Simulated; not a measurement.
Run report: WC, single-point calculation

- system: WC (Fm-3m, 2 atoms in the cell)
- method: DFT PBEsol, scalar-relativistic, plane waves, PAW, no spin polarisation

The structure derives from a Materials Project entry. It belongs to a series of runs on one base structure; here: a random strain and shift of atoms, as far as a chosen symmetry allows. Figures and captions count atoms from 1; the log counts them from 0 in places.

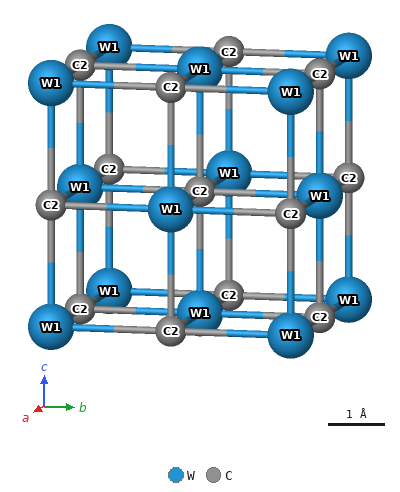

*The structure as given in the input (ball-and-stick view of the cell 4 times as large as that of the calculation, set on its symmetry axes, seen slightly off an axis; atoms are numbered from 1 in the order of the input).*

Near neighbours in the crystal (not all of them lie inside the picture): W has 6 C at 2.23 Å; C has 6 W at 2.23 Å.

Summary:

- outcome: converged
- space group (tolerance 0.01 Å): Fm-3m (225)
- electrons treated: 18
- free energy: −10502.7023 eV
- Fermi energy: 20.538 eV
- gap on the k-point mesh: none (metallic)
- pressure: −24.33 GPa
- largest force (length of the vector): under 0.001 eV/Å
- hardware: 1 thread of an x86-64 CPU, shared host
- wall time: 8.9 s
- peak memory: 0.35 GiB

Notes:

Spin–orbit coupling is left out, which matters for W. The cell is under a tension of 24 GPa at this level, so it is not at its equilibrium volume.

Input:
```yaml
crystal:
  lattice:
    - [0.0, 2.2262101384, 2.2262101384]
    - [2.2262101384, 0.0, 2.2262101384]
    - [2.2262101384, 2.2262101384, 0.0]
  atoms:
    - { symbol: W, position: [0.0, 0.0, 0.0] }
    - { symbol: C, position: [0.5, 0.5, 0.5] }
basis:
  ecutwfc: 420
kpoints:
  mp_grid: { grid: [16, 16, 16] }
hamiltonian:
  xc: pbesol
scf:
  occupations: { method: gaussian, width: 0.1 }
output:
  forces: true
  stress: true
  eigenvalues: true
  populations: true
```

Launch command:
```bash
dft run input.yaml --threads 1 --pin off --max-ram 1331MiB --backend cpu --events-out ev --progress --plain --runs-dir out
```

What the program printed:
```
Engine: dft, x86_64-unknown-linux-gnu
Pseudopotentials: kind: paw
Pseudopotential: W, paw, valence charge 14, recommended cutoff 420 eV (normal), W.paw
Pseudopotential: C, paw, valence charge 4, recommended cutoff 420 eV (normal), C.paw
Functional definition: PBEsol
  exchange = pbesol_x
  correlation = pbesol_c
Crystal: 2 atoms, lattice volume = 22.066 Å³
Basis set: ecut = 420 eV, 411 PW (Γ), exchange–correlation on 48×48×48 points (8 copies of the dense FFT grid, shifted against one another)
Bands: 13, of which v1, the nominal top of the filled ones, is band 9 counted from 1 (8 counted from 0)
Symmetry: 48 space group operations
Space group: Fm-3m (ITA 225), of the structure as read, at distance tolerance 2.8e-5 Å
k-points: 145 of 4096
Non-local potential: W, projectors of the file, l = 0: 3, l = 1: 2, l = 2: 2, l = 3: 1
Non-local potential: C, projectors of the file, l = 0: 2, l = 1: 2, l = 2: 1
PAW form: soft (Blöchl's): semilocal exchange-correlation on the pseudo side does not see the compensation charge
PAW frozen core: W, regenerated for the run's functional, and the local potential with it (the file was generated under x = pbe(κ = 0.804, μ = 0.2195149727645171), c = pbe(β = 0.06672455060314922))
PAW frozen core: C, regenerated for the run's functional, and the local potential with it (the file was generated under x = pbe(κ = 0.804, μ = 0.2195149727645171), c = pbe(β = 0.06672455060314922))
PAW one-centre angular grid: W, 590 points (default); XC on 64 Gauss nodes
PAW one-centre angular grid: C, 110 points (default); XC on 64 Gauss nodes
Initial density: superposition of atomic densities (neutral atoms: chi_scale 0, normalization atom), corrected by the library's trained network
Initial wavefunctions: pseudopotential atomic-orbital guess
Functional: x = pbesol(κ = 0.804, μ = 0.12345679012345678), c = pbesol(β = 0.046)
SCF iter   1: F=—  HF=-10502.703857 eV  |F-HF|=—  |Δ(HF+E_count)|=         —  Δρ=5.98e-3  dr2=6.77e-3  ethr=1.77e-3  ⟨swp⟩=5.0  Hψ=20706  notcnv=0  defer=147
automatic band count: the SCF goes on with 17 bands, as 13 were too few: the levels above may hold too much charge
preconditioner: auto → none  [metal: Δε(μ)=0.007 eV  Ē_g=13.978 eV  σ=0.100 eV  W_gap=0.04  n_scr=8 (ndim 8)  ℏωp=25.0 eV  f_vac=0.000  D(μ)=1.20/eV (n_scr^D=14)  sad-step TF]
SCF iter   2: F=—  HF=-10502.702952 eV  |F-HF|=—  |Δ(HF+E_count)|=   9.05e-4  Δρ=3.81e-3  dr2=3.01e-3  ethr=3.76e-5  ⟨swp⟩=1.0  Hψ=3637  notcnv=0  defer=163
SCF iter   3: F=—  HF=-10502.702313 eV  |F-HF|=—  |Δ(HF+E_count)|=   6.39e-4  Δρ=3.96e-4  dr2=2.61e-5  ethr=1.67e-5  ⟨swp⟩=2.1  Hψ=2635  notcnv=0  defer=163
SCF iter   4: F=—  HF=-10502.702304 eV  |F-HF|=—  |Δ(HF+E_count)|=   9.09e-6  Δρ=7.68e-5  dr2=9.22e-7  ethr=1.45e-7  ⟨swp⟩=2.4  Hψ=3166  notcnv=0  defer=163
iter 5 did not close the SCF: its close was put off for the readings that it lacked (scf_convergence_deferred on its scf_iter line)
SCF iter   5: F=-10502.702304 eV  HF=-10502.702304 eV  |F-HF|=1.12e-8  |Δ(HF+E_count)|=   6.44e-9  Δρ=1.13e-5  dr2=1.67e-8  ethr=5.12e-9  ⟨swp⟩=2.4  Hψ=2768  notcnv=0  defer=163
SCF iter   6: F=-10502.702304 eV  HF=-10502.702304 eV  |F-HF|=0.00e0  |Δ(HF+E_count)|=   5.60e-9  Δρ=1.11e-6  dr2=6.54e-11  ethr=9.28e-11  ⟨swp⟩=5.7  Hψ=9855  notcnv=0
SCF 1 converged in 6 iterations: F = -10502.702304 eV  dr2 = 6.54e-11
  greatest PAW one-centre occupation: 1.000 electrons in one spin orbital (limit 2), on the W atom at site 0 (counted from 0), in its partial waves of l = 0
```

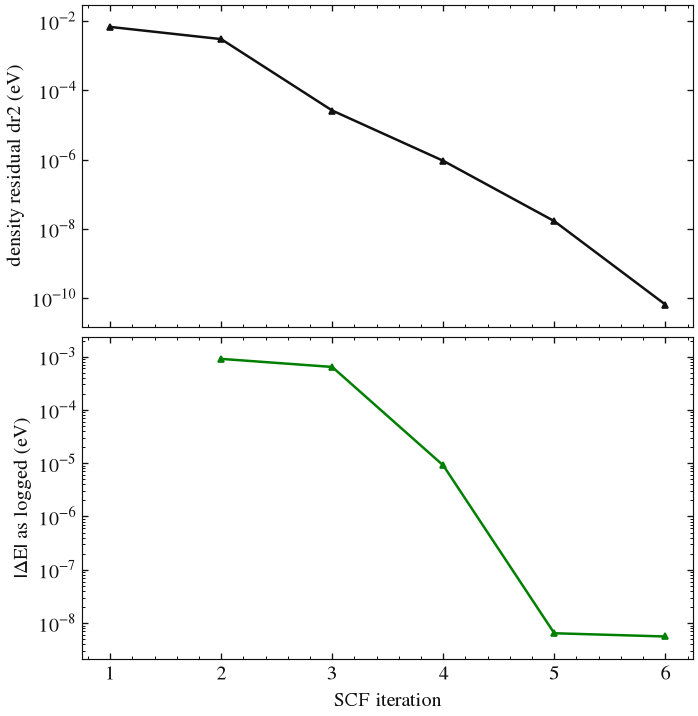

*Convergence of the self-consistent field: density residual dr2 and size of the energy change against the SCF iteration.*

The residual falls at every step.

```
SCF converged after 6 iterations
Free energy (F): -10502.702304 eV
Harris-Foulkes:  -10502.702304 eV  (|F-HF|=0.00e0)
Internal energy: -10502.696437 eV  (E = F + TS)
E sigma→0 (E₀):  -10502.699370 eV
Entropy (-TS):   -0.005867 eV (-2.934 meV/atom)
Fermi energy:    20.537985 eV
--- Per-component energies (eV) ---
  E_band       = -81.576966
  E_kinetic    = 537.088696
  E_local      = -696.056596  (includes V_loc(G=0)·N_el)
  E_nonlocal   = 28.620291
  E_hartree    = 239.668776
  E_xc         = -312.440472
  E_vxc        = -297.358414  (∫ρ·V_xc dr)
  E_paw        = -8530.692250  (= ΣΔE_a)
  E_vpaw       = -133.208338  (= ΣTr[D̂ρ^β])
  E_aug_tail   = -0.000053  (compensation charges beyond the density's cutoff)
  E_ewald      = -1769.127721
  E_core_change = 0.242893  (= ΣΔE_core)
  E_smearing   = -0.005867  (= −TS)
  E_closure    = 0.000000  (closes the sum)
  Σ components = -10502.702304   (vs F -10502.702304, Δ=0.00e0)
--- Forces (eV/Å), atoms counted from 1 ---
  atom   1  W     -0.00000000     0.00000000     0.00000000
  atom   2  C      0.00000000    -0.00000000     0.00000000
  max |Σ_I F_I| component: 3.09e-30 eV/Å
--- Stress (GPa, compression-positive) ---
      -24.328405      -0.000000       0.000000
       -0.000000     -24.328405      -0.000000
       -0.000000       0.000000     -24.328405
  P = ⅓ Tr σ = -24.3284 GPa (-243.284 kbar)
--- Band table (eV; the first three rows and the last of 145) ---
  k-point 0: bands = ["-54.8270", "-18.8574", "-18.8574", "-18.8574", "5.1469", "17.9192", "17.9192", "17.9192", "19.5828", "19.5828", "19.5877", "19.5877", "19.5877", "26.4915", "30.1854", "42.8620", "42.8620"]
  k-point 1: bands = ["-54.8259", "-18.8770", "-18.8595", "-18.8595", "5.2506", "17.5342", "17.8334", "17.8334", "18.6434", "18.6434", "19.7402", "20.8149", "20.8149", "26.7106", "30.4280", "41.5031", "42.2215"]
  k-point 2: bands = ["-54.8227", "-18.9325", "-18.8656", "-18.8656", "5.5553", "16.6777", "17.1595", "17.1595", "18.5702", "18.5702", "19.9936", "22.1572", "22.1572", "27.2780", "31.0875", "39.4492", "40.7260"]
  k-point 144: bands = ["-54.7876", "-19.1704", "-19.1704", "-19.0395", "8.2043", "14.4852", "14.6909", "14.6909", "20.9890", "20.9890", "22.6162", "23.6897", "25.0191", "31.6788", "32.8624", "32.8624", "35.6317"]
--- Löwdin populations: 2 sites ---
  site symbol       q [e]
     0      W     13.1442
     1      C      4.7852
  spilling = 0.003927 (of n_electrons = 18.000000)
```

File populations.tsv:
```
# site	symbol	l	j	q
# orbitals = lowdin
# n_electrons = 18.000000
# spilling = 0.003927
0	W	0_5S	-	1.959213
0	W	0_6S	-	0.494452
0	W	1_5P	-	5.987228
0	W	2_5D	-	4.703263
1	C	0_2S	-	1.311314
1	C	1_2P	-	3.473843
```

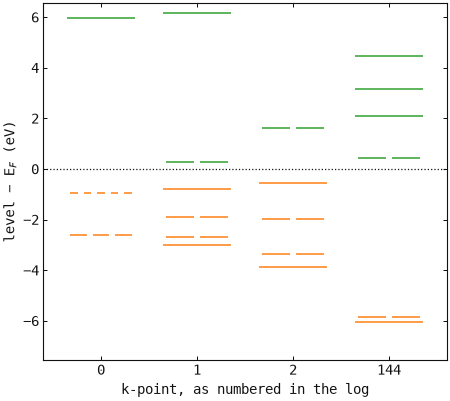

*Kohn–Sham levels near the Fermi level (dotted) at the few k-points that the log prints; levels within 0.02 eV of each other stand side by side.*

The system is metallic on the full mesh.
